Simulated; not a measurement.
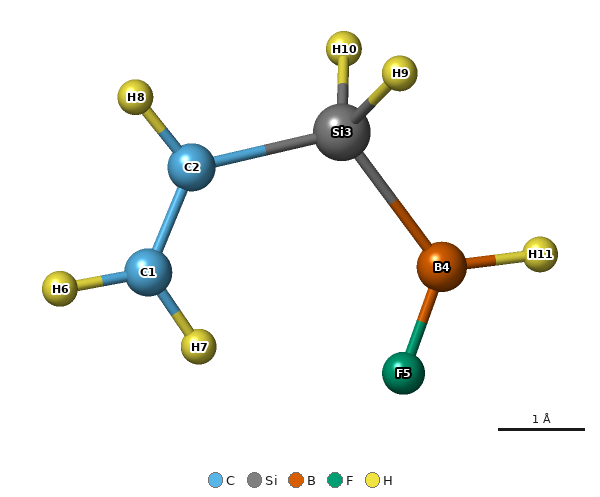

The input geometry (ball-and-stick view, seen at a tilt; atoms are numbered from 1 in the order of the input). Bond lengths as drawn: B–F 1.32 Å, B–H 1.20 Å, B–Si 2.03 Å, C–C 1.33 Å, C–H 1.09 Å, C–Si 1.86 Å and H–Si 1.49 Å.

## Molecular dynamics of C2H6BFSi (part 1 of 2)

C2H6BFSi, computed with RKS r2SCAN-d3bjatm/6-31G*.

The geometry comes from this level: PBE0-D4/def2-TZVP. Figures and captions count atoms from 1; the log counts them from 0 in places.

## Input
```yaml
crystal:
  periodic: [false, false, false]
  atoms:
    - {symbol: C, position_ang: [-0.578040, 1.678133, -0.554521]}
    - {symbol: C, position_ang: [-0.767035, 0.436364, -0.994268]}
    - {symbol: Si, position_ang: [-0.026099, -1.081156, -0.207634]}
    - {symbol: B, position_ang: [1.124704, -0.757959, 1.438960]}
    - {symbol: F, position_ang: [1.349432, 0.453805, 1.922811]}
    - {symbol: H, position_ang: [-1.031035, 2.534718, -1.046508]}
    - {symbol: H, position_ang: [0.035138, 1.896754, 0.314026]}
    - {symbol: H, position_ang: [-1.397013, 0.298837, -1.872654]}
    - {symbol: H, position_ang: [0.814946, -1.816697, -1.199895]}
    - {symbol: H, position_ang: [-1.106486, -2.035775, 0.184758]}
    - {symbol: H, position_ang: [1.646989, -1.664123, 2.035624]}
basis:
  gaussian: {orbitals: "6-31G*"}
hamiltonian: {xc: {name: r2SCAN}, dispersion: d3bjatm}
md: {timestep: 1 fs, n_steps: 30, ensemble: nvt_langevin, temperature: 300, initial_velocities: maxwell_boltzmann, friction: 0.01, seed: 282}
```

Run as:
```bash
dft run in.yaml --threads 4 --pin off --events-out ev --progress --plain --max-ram 10444MiB
```

## The program's output
```
Functional definition: r2SCAN
  name "r2SCAN"
  cite "Furness, Kaplan, Ning, Perdew & Sun, J. Phys. Chem. Lett. 11, 8208 (2020) doi:10.1021/acs.jpclett.0c02405"
  cite "Furness, Kaplan, Ning, Perdew & Sun, J. Phys. Chem. Lett. 11, 9248 (2020) doi:10.1021/acs.jpclett.0c03077"
  parent r2scan
  parameter k0 = 0.174
  parameter k1 = 0.065
  parameter a1 = 4.9479
  exchange = r2scan_x(k0 = k0, k1 = k1, a1 = a1)
  correlation = r2scan_c
1069 factors; their error is unknown
mean field evaluation 1: about -13433.5217 eV, gradient 4.5e1 eV
mean field evaluation 2: about -13429.6681 eV, gradient 5.9e1 eV
mean field evaluation 4: about -13438.2458 eV, gradient 3.9e0 eV
mean field evaluation 8: about -13438.1833 eV, gradient 3.3e-1 eV
mean field evaluation 16: about -13438.1835 eV, gradient 1.4e-5 eV
mean field -13438.18348996 eV, -493.8441345280 hartree, gradient 1.4e-5 eV, S^2 0.000000; 0 other end points of the search recorded, 0 dependent functions left out
the calculation of the forces begins
reference -13438.18349897 eV, -493.8441348593 hartree; 23, 23 occupied and 68, 68 virtual orbitals, 1069 factors
md step     0: t =     0.00 fs  T =   272.7 K  F+E_penalty+E_count = -13438.24709711 eV  E_kin = 0.387780 eV  (28 SCF iters)
these checks for a lower state are left out or cut short: starts, cluster_reference, orbital_swaps, neighbouring_geometries, increment
1069 factors; their error is unknown
mean field -13438.16504524 eV, -493.8434566971 hartree, gradient 1.5e-5 eV, S^2 0.000000; 0 other end points of the search recorded, 0 dependent functions left out
the calculation of the forces begins
reference -13438.16505426 eV, -493.8434570288 hartree; 23, 23 occupied and 68, 68 virtual orbitals, 1069 factors
md step     1: t =     1.00 fs  T =   266.4 K  F+E_penalty+E_count = -13438.22864734 eV  E_kin = 0.378770 eV  (32 SCF iters)
[... from here on the SCF iterations and repeated set-up lines of each step are left out, up to the last step ...]
md step     2: t =     2.00 fs  T =   245.1 K  F+E_penalty+E_count = -13438.19241948 eV  E_kin = 0.348486 eV  (32 SCF iters)
md step     3: t =     3.00 fs  T =   236.5 K  F+E_penalty+E_count = -13438.17135361 eV  E_kin = 0.336239 eV  (30 SCF iters)
md step     4: t =     4.00 fs  T =   228.7 K  F+E_penalty+E_count = -13438.17830296 eV  E_kin = 0.325170 eV  (29 SCF iters)
md step     5: t =     5.00 fs  T =   239.9 K  F+E_penalty+E_count = -13438.19300222 eV  E_kin = 0.341040 eV  (32 SCF iters)
md step     6: t =     6.00 fs  T =   221.4 K  F+E_penalty+E_count = -13438.18364901 eV  E_kin = 0.314843 eV  (31 SCF iters)
md step     7: t =     7.00 fs  T =   194.1 K  F+E_penalty+E_count = -13438.14952685 eV  E_kin = 0.275945 eV  (32 SCF iters)
md step     8: t =     8.00 fs  T =   164.3 K  F+E_penalty+E_count = -13438.10844740 eV  E_kin = 0.233666 eV  (32 SCF iters)
md step     9: t =     9.00 fs  T =   141.3 K  F+E_penalty+E_count = -13438.08962115 eV  E_kin = 0.200941 eV  (32 SCF iters)
md step    10: t =    10.00 fs  T =   150.1 K  F+E_penalty+E_count = -13438.10569150 eV  E_kin = 0.213365 eV  (32 SCF iters)
md step    11: t =    11.00 fs  T =   173.5 K  F+E_penalty+E_count = -13438.13431792 eV  E_kin = 0.246740 eV  (32 SCF iters)
md step    12: t =    12.00 fs  T =   187.7 K  F+E_penalty+E_count = -13438.15020434 eV  E_kin = 0.266908 eV  (32 SCF iters)
md step    13: t =    13.00 fs  T =   182.2 K  F+E_penalty+E_count = -13438.13813892 eV  E_kin = 0.258998 eV  (32 SCF iters)
md step    14: t =    14.00 fs  T =   171.2 K  F+E_penalty+E_count = -13438.11193669 eV  E_kin = 0.243390 eV  (32 SCF iters)
md step    15: t =    15.00 fs  T =   156.1 K  F+E_penalty+E_count = -13438.09848400 eV  E_kin = 0.221893 eV  (32 SCF iters)
md step    16: t =    16.00 fs  T =   181.6 K  F+E_penalty+E_count = -13438.11131580 eV  E_kin = 0.258228 eV  (31 SCF iters)
md step    17: t =    17.00 fs  T =   194.1 K  F+E_penalty+E_count = -13438.12929406 eV  E_kin = 0.275987 eV  (29 SCF iters)
md step    18: t =    18.00 fs  T =   209.2 K  F+E_penalty+E_count = -13438.12433192 eV  E_kin = 0.297477 eV  (32 SCF iters)
md step    19: t =    19.00 fs  T =   203.9 K  F+E_penalty+E_count = -13438.09955073 eV  E_kin = 0.289874 eV  (32 SCF iters)
md step    20: t =    20.00 fs  T =   194.1 K  F+E_penalty+E_count = -13438.08130860 eV  E_kin = 0.275928 eV  (31 SCF iters)
md step    21: t =    21.00 fs  T =   182.0 K  F+E_penalty+E_count = -13438.07219515 eV  E_kin = 0.258841 eV  (32 SCF iters)
md step    22: t =    22.00 fs  T =   165.3 K  F+E_penalty+E_count = -13438.06101466 eV  E_kin = 0.235057 eV  (32 SCF iters)
md step    23: t =    23.00 fs  T =   165.0 K  F+E_penalty+E_count = -13438.05110647 eV  E_kin = 0.234624 eV  (32 SCF iters)
md step    24: t =    24.00 fs  T =   179.1 K  F+E_penalty+E_count = -13438.04877539 eV  E_kin = 0.254619 eV  (32 SCF iters)
md step    25: t =    25.00 fs  T =   175.5 K  F+E_penalty+E_count = -13438.04874707 eV  E_kin = 0.249481 eV  (32 SCF iters)
md step    26: t =    26.00 fs  T =   190.3 K  F+E_penalty+E_count = -13438.04032594 eV  E_kin = 0.270579 eV  (32 SCF iters)
md step    27: t =    27.00 fs  T =   184.1 K  F+E_penalty+E_count = -13438.01431390 eV  E_kin = 0.261831 eV  (32 SCF iters)
md step    28: t =    28.00 fs  T =   202.7 K  F+E_penalty+E_count = -13437.99345251 eV  E_kin = 0.288259 eV  (32 SCF iters)
md step    29: t =    29.00 fs  T =   205.8 K  F+E_penalty+E_count = -13438.00800033 eV  E_kin = 0.292622 eV  (32 SCF iters)
these checks for a lower state are left out or cut short: starts, cluster_reference, orbital_swaps, neighbouring_geometries, increment
1069 factors; their error is unknown
mean field -13437.99438323 eV, -493.8371849838 hartree, gradient 1.5e-5 eV, S^2 0.000000; 0 other end points of the search recorded, 0 dependent functions left out
the calculation of the forces begins
reference -13437.99439230 eV, -493.8371853173 hartree; 23, 23 occupied and 68, 68 virtual orbitals, 1069 factors
1069 factors; their error is unknown
mean field evaluation 256: about -13437.9942 eV, gradient 3.2e-1 eV
mean field -13437.99438323 eV, -493.8371849838 hartree, gradient 2.0e-5 eV, S^2 0.000000; 1 other end points of the search recorded, 0 dependent functions left out
the calculation of the forces begins
reference -13437.99439230 eV, -493.8371853173 hartree; 23, 23 occupied and 68, 68 virtual orbitals, 1069 factors
md step    30: t =    30.00 fs  T =   254.2 K  F+E_penalty+E_count = -13438.05822023 eV  E_kin = 0.361369 eV  (29 SCF iters)
```

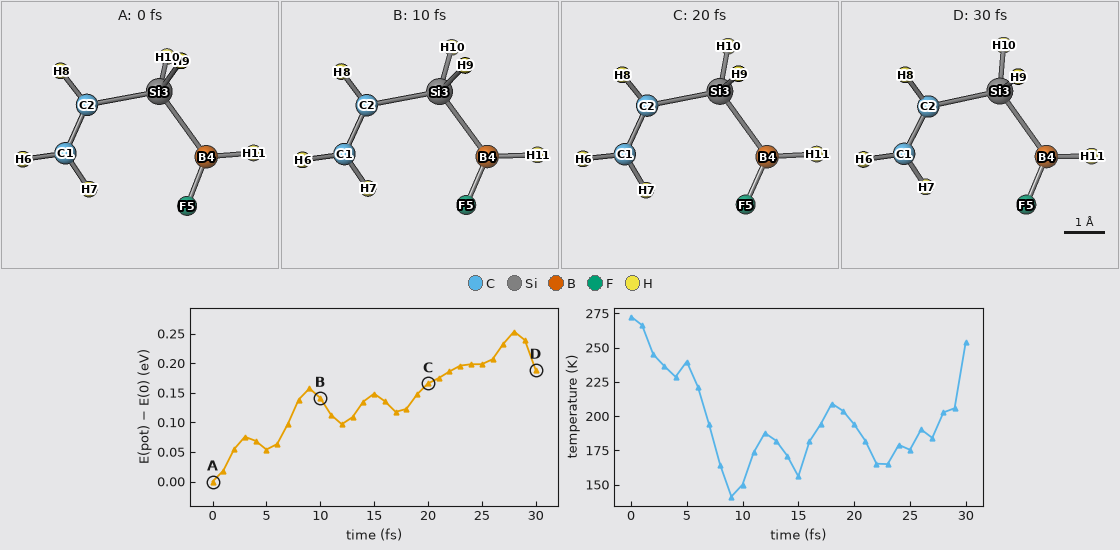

Frames of the molecular dynamics (ball-and-stick, seen at a tilt) above the curves, on which the letters mark them. The trajectory kept here has 31 frames over 30 fs. The temperature starts at 273 K, ranges from 141 to 273 K and averages 190 K over the second half. The potential energy ends 0.189 eV above its first value. After an unweighted best fit of the last frame on the first, the root-mean-square displacement is 0.18 Å, and F5 has moved furthest (0.36 Å).

```
Total energy: -13438.05822931 eV, -493.8395312840 hartree
Atom 0 at    -0.728463     1.690071    -0.423215 Å, force     0.044387    -0.923046    -0.235304 eV/Å
Atom 1 at    -0.657610     0.481387    -0.999218 Å, force     0.038497     0.213499     1.083448 eV/Å
Atom 2 at     0.013672    -1.089304    -0.239050 Å, force     0.561349     0.826104    -0.224865 eV/Å
Atom 3 at     0.992188    -0.814685     1.531435 Å, force    -0.516010     0.424135    -0.474577 eV/Å
Atom 4 at     1.251551     0.420647     1.943775 Å, force    -0.043802     0.293908    -0.024797 eV/Å
Atom 5 at    -1.063384     2.552057    -0.966201 Å, force    -0.205316     0.577657    -0.214753 eV/Å
Atom 6 at    -0.448801     1.802266     0.600677 Å, force     0.230070     0.370711     0.750228 eV/Å
Atom 7 at    -0.964874     0.417027    -2.011047 Å, force    -0.345597    -0.123090    -1.296851 eV/Å
Atom 8 at     1.203411    -1.322460    -1.137396 Å, force    -0.118402    -0.473871     0.054428 eV/Å
Atom 9 at    -0.982073    -2.173513    -0.366924 Å, force     0.009294    -0.342473     0.069169 eV/Å
Atom 10 at     1.470835    -1.653974     2.182944 Å, force     0.345531    -0.843534     0.513874 eV/Å
Dipole moment:    -0.090702    -0.015623     0.008683 e Å
```

## Trajectory as extended XYZ (Å, eV, eV/Å), 31 frames, from step=0 to step=30
```
11
Properties=species:S:1:pos:R:3:forces:R:3 step=0 time_fs=0.0 energy=-13438.24710 temperature=272.7
C    -0.5780    1.6781   -0.5545    0.0725   0.4405   0.1658
C    -0.7670    0.4364   -0.9943   -0.0634  -0.4673  -0.1556
Si   -0.0261   -1.0812   -0.2076    0.0598  -0.0291   0.0807
B     1.1247   -0.7580    1.4390   -0.0546  -0.2725  -0.1174
F     1.3494    0.4538    1.9228    0.0337   0.3542   0.0982
H    -1.0310    2.5347   -1.0465   -0.0559   0.1465  -0.0546
H     0.0351    1.8968    0.3140    0.0877   0.0259   0.1226
H    -1.3970    0.2988   -1.8727   -0.0988  -0.0085  -0.1380
H     0.8149   -1.8167   -1.1999    0.0221  -0.0599  -0.0384
H    -1.1065   -2.0358    0.1848   -0.0342  -0.0667   0.0023
H     1.6470   -1.6641    2.0356    0.0311  -0.0630   0.0344
11
Properties=species:S:1:pos:R:3:forces:R:3 step=1 time_fs=1.0 energy=-13438.22865 temperature=266.4
C    -0.5813    1.6812   -0.5519    0.1154   0.7233   0.3612
C    -0.7610    0.4419   -0.9953   -0.2434  -0.7211  -0.3597
Si   -0.0240   -1.0813   -0.2108    0.0416   0.1113   0.3027
B     1.1222   -0.7647    1.4442   -0.3597   0.3446  -0.4658
F     1.3446    0.4518    1.9233    0.0117   0.3448   0.0816
H    -1.0290    2.5455   -1.0518    0.0520  -0.0519   0.0951
H     0.0130    1.8866    0.3432   -0.0386   0.0457  -0.1594
H    -1.3921    0.2914   -1.8787    0.0588   0.0779  -0.0106
H     0.8316   -1.8052   -1.1790    0.1558  -0.1473  -0.2379
H    -1.0884   -2.0552    0.1608   -0.1222  -0.0828   0.0174
H     1.6432   -1.6379    2.0318    0.3287  -0.6444   0.3756
11
Properties=species:S:1:pos:R:3:forces:R:3 step=2 time_fs=2.0 energy=-13438.19242 temperature=245.1
C    -0.5851    1.6847   -0.5484    0.1429   0.8701   0.4859
C    -0.7556    0.4471   -0.9964   -0.4281  -0.9135  -0.5667
Si   -0.0217   -1.0810   -0.2135    0.0490   0.1752   0.4391
B     1.1198   -0.7711    1.4491   -0.5994   0.8332  -0.7190
F     1.3394    0.4502    1.9242   -0.0082   0.3085   0.0608
H    -1.0239    2.5546   -1.0579    0.1130  -0.1849   0.2134
H    -0.0095    1.8771    0.3688   -0.1086   0.0822  -0.3629
H    -1.3880    0.2860   -1.8865    0.2346   0.1598   0.1486
H     0.8519   -1.7958   -1.1618    0.2374  -0.1761  -0.3606
H    -1.0701   -2.0767    0.1334   -0.1902  -0.0842   0.0317
H     1.6427   -1.6205    2.0314    0.5575  -1.0702   0.6296
11
Properties=species:S:1:pos:R:3:forces:R:3 step=3 time_fs=3.0 energy=-13438.17135 temperature=236.5
C    -0.5891    1.6889   -0.5442    0.1466   0.8276   0.5117
C    -0.7506    0.4516   -0.9978   -0.5925  -1.0010  -0.7410
Si   -0.0193   -1.0801   -0.2157    0.0491   0.1344   0.5011
B     1.1168   -0.7765    1.4536   -0.6523   0.9968  -0.7667
F     1.3345    0.4487    1.9250   -0.0221   0.2558   0.0484
H    -1.0151    2.5622   -1.0624    0.1164  -0.2330   0.2762
H    -0.0330    1.8679    0.3897   -0.1047   0.1367  -0.4415
H    -1.3828    0.2830   -1.8962    0.4006   0.2303   0.3082
H     0.8736   -1.7888   -1.1483    0.2670  -0.1505  -0.4084
H    -1.0533   -2.1011    0.1039   -0.2076  -0.0386   0.0374
H     1.6479   -1.6168    2.0342    0.5994  -1.1585   0.6746
11
Properties=species:S:1:pos:R:3:forces:R:3 step=4 time_fs=4.0 energy=-13438.17830 temperature=228.7
C    -0.5933    1.6932   -0.5392    0.1013   0.5895   0.4104
C    -0.7459    0.4553   -0.9996   -0.6489  -0.9792  -0.7583
Si   -0.0170   -1.0791   -0.2171    0.0546  -0.0042   0.4772
B     1.1130   -0.7808    1.4569   -0.4709   0.8018  -0.5664
F     1.3304    0.4471    1.9252   -0.0342   0.1994   0.0395
H    -1.0051    2.5669   -1.0637    0.0707  -0.1840   0.2733
H    -0.0586    1.8577    0.4048   -0.0076   0.2192  -0.3466
H    -1.3730    0.2824   -1.9034    0.4620   0.2658   0.3353
H     0.8960   -1.7842   -1.1398    0.2379  -0.0742  -0.3795
H    -1.0372   -2.1286    0.0746   -0.1813   0.0533   0.0361
H     1.6590   -1.6257    2.0427    0.4165  -0.8873   0.4790
11
Properties=species:S:1:pos:R:3:forces:R:3 step=5 time_fs=5.0 energy=-13438.19300 temperature=239.9
C    -0.5975    1.6978   -0.5340    0.0380   0.2248   0.2473
C    -0.7414    0.4586   -1.0020   -0.5648  -0.8558  -0.5658
Si   -0.0151   -1.0784   -0.2179    0.0730  -0.1942   0.3921
B     1.1092   -0.7842    1.4597   -0.1230   0.3450  -0.1967
F     1.3266    0.4454    1.9250   -0.0426   0.1472   0.0342
H    -0.9972    2.5689   -1.0622   -0.0009  -0.0623   0.2174
H    -0.0839    1.8496    0.4156    0.1277   0.3024  -0.1531
H    -1.3578    0.2854   -1.9060    0.3861   0.2516   0.1786
H     0.9183   -1.7797   -1.1363    0.1647   0.0276  -0.2973
H    -1.0234   -2.1568    0.0460   -0.1230   0.1759   0.0322
H     1.6764   -1.6449    2.0577    0.0648  -0.3623   0.1111
11
Properties=species:S:1:pos:R:3:forces:R:3 step=6 time_fs=6.0 energy=-13438.18365 temperature=221.4
C    -0.6015    1.7029   -0.5286   -0.0209  -0.2114   0.0559
C    -0.7374    0.4616   -1.0047   -0.3654  -0.6412  -0.1937
Si   -0.0136   -1.0781   -0.2183    0.0457  -0.3970   0.3010
B     1.1058   -0.7872    1.4624    0.2213  -0.1259   0.1588
F     1.3224    0.4435    1.9246   -0.0445   0.1047   0.0367
H    -0.9913    2.5699   -1.0585   -0.0829   0.0978   0.1281
H    -0.1061    1.8452    0.4234    0.2611   0.3671   0.0775
H    -1.3390    0.2923   -1.9056    0.2047   0.1960  -0.1213
H     0.9382   -1.7739   -1.1342    0.1009   0.1123  -0.2213
H    -1.0136   -2.1854    0.0170   -0.0282   0.3339   0.0292
H     1.6962   -1.6677    2.0737   -0.2919   0.1637  -0.2508
11
Properties=species:S:1:pos:R:3:forces:R:3 step=7 time_fs=7.0 energy=-13438.14953 temperature=194.1
C    -0.6051    1.7075   -0.5231   -0.0158  -0.6951  -0.0432
C    -0.7338    0.4639   -1.0078   -0.0977  -0.3630   0.2922
Si   -0.0127   -1.0779   -0.2180    0.0489  -0.5962   0.1657
B     1.1023   -0.7898    1.4652    0.4665  -0.4772   0.4070
F     1.3182    0.4418    1.9237   -0.0391   0.0841   0.0472
H    -0.9870    2.5682   -1.0527   -0.1860   0.3223  -0.0101
H    -0.1239    1.8450    0.4308    0.3468   0.3961   0.2510
H    -1.3184    0.3045   -1.9048   -0.0393   0.1016  -0.5111
H     0.9585   -1.7678   -1.1335    0.0154   0.2018  -0.1239
H    -1.0045   -2.2120   -0.0120    0.0569   0.4793   0.0357
H     1.7122   -1.6874    2.0875   -0.5566   0.5461  -0.5105
11
Properties=species:S:1:pos:R:3:forces:R:3 step=8 time_fs=8.0 energy=-13438.10845 temperature=164.3
C    -0.6087    1.7113   -0.5178    0.0183  -1.0429  -0.0850
C    -0.7306    0.4659   -1.0111    0.1472  -0.0971   0.7530
Si   -0.0122   -1.0779   -0.2169    0.1276  -0.7672  -0.0339
B     1.0994   -0.7920    1.4683    0.6200  -0.7060   0.5469
F     1.3138    0.4405    1.9231   -0.0291   0.0656   0.0627
H    -0.9852    2.5670   -1.0494   -0.2451   0.4689  -0.0980
H    -0.1364    1.8495    0.4387    0.3550   0.3859   0.3060
H    -1.2979    0.3206   -1.9078   -0.2538   0.0031  -0.8517
H     0.9798   -1.7619   -1.1375   -0.1143   0.3090   0.0187
H    -0.9942   -2.2341   -0.0387    0.1054   0.5792   0.0509
H     1.7244   -1.7032    2.0962   -0.7310   0.8014  -0.6695
11
Properties=species:S:1:pos:R:3:forces:R:3 step=9 time_fs=9.0 energy=-13438.08962 temperature=141.3
C    -0.6119    1.7137   -0.5119   -0.0263  -1.0201  -0.2078
C    -0.7273    0.4680   -1.0141    0.2413   0.0616   0.9653
Si   -0.0117   -1.0780   -0.2155    0.2181  -0.8700  -0.2208
B     1.0972   -0.7943    1.4719    0.6591  -0.8025   0.5517
F     1.3092    0.4394    1.9226   -0.0122   0.0564   0.0895
H    -0.9875    2.5727   -1.0480   -0.1788   0.3346  -0.0206
H    -0.1442    1.8566    0.4475    0.3132   0.3446   0.2792
H    -1.2800    0.3353   -1.9178   -0.3169  -0.0460  -0.9419
H     0.9988   -1.7548   -1.1422   -0.2261   0.3915   0.1433
H    -0.9831   -2.2515   -0.0624    0.1228   0.6391   0.0687
H     1.7298   -1.7130    2.0968   -0.7941   0.9107  -0.7066
11
Properties=species:S:1:pos:R:3:forces:R:3 step=10 time_fs=10.0 energy=-13438.10569 temperature=150.1
C    -0.6137    1.7145   -0.5054   -0.1210  -0.6950  -0.3453
C    -0.7234    0.4701   -1.0159    0.1152   0.1184   0.7804
Si   -0.0110   -1.0781   -0.2147    0.2906  -0.9138  -0.3402
B     1.0951   -0.7973    1.4762    0.5660  -0.7469   0.4092
F     1.3043    0.4380    1.9219    0.0114   0.0626   0.1288
H    -0.9938    2.5842   -1.0461   -0.0187  -0.0109   0.1742
H    -0.1473    1.8656    0.4580    0.2220   0.2703   0.1564
H    -1.2667    0.3475   -1.9364   -0.1653  -0.0335  -0.6506
H     1.0149   -1.7441   -1.1450   -0.2927   0.4294   0.2180
H    -0.9729   -2.2640   -0.0832    0.1228   0.6694   0.0815
H     1.7262   -1.7144    2.0884   -0.7304   0.8500  -0.6124
```

Timing: the run behind this (11 atoms in its input) took 51 s of wall time on 4 threads of Arm Neoverse V1. The host was shared, and the program was a development build.
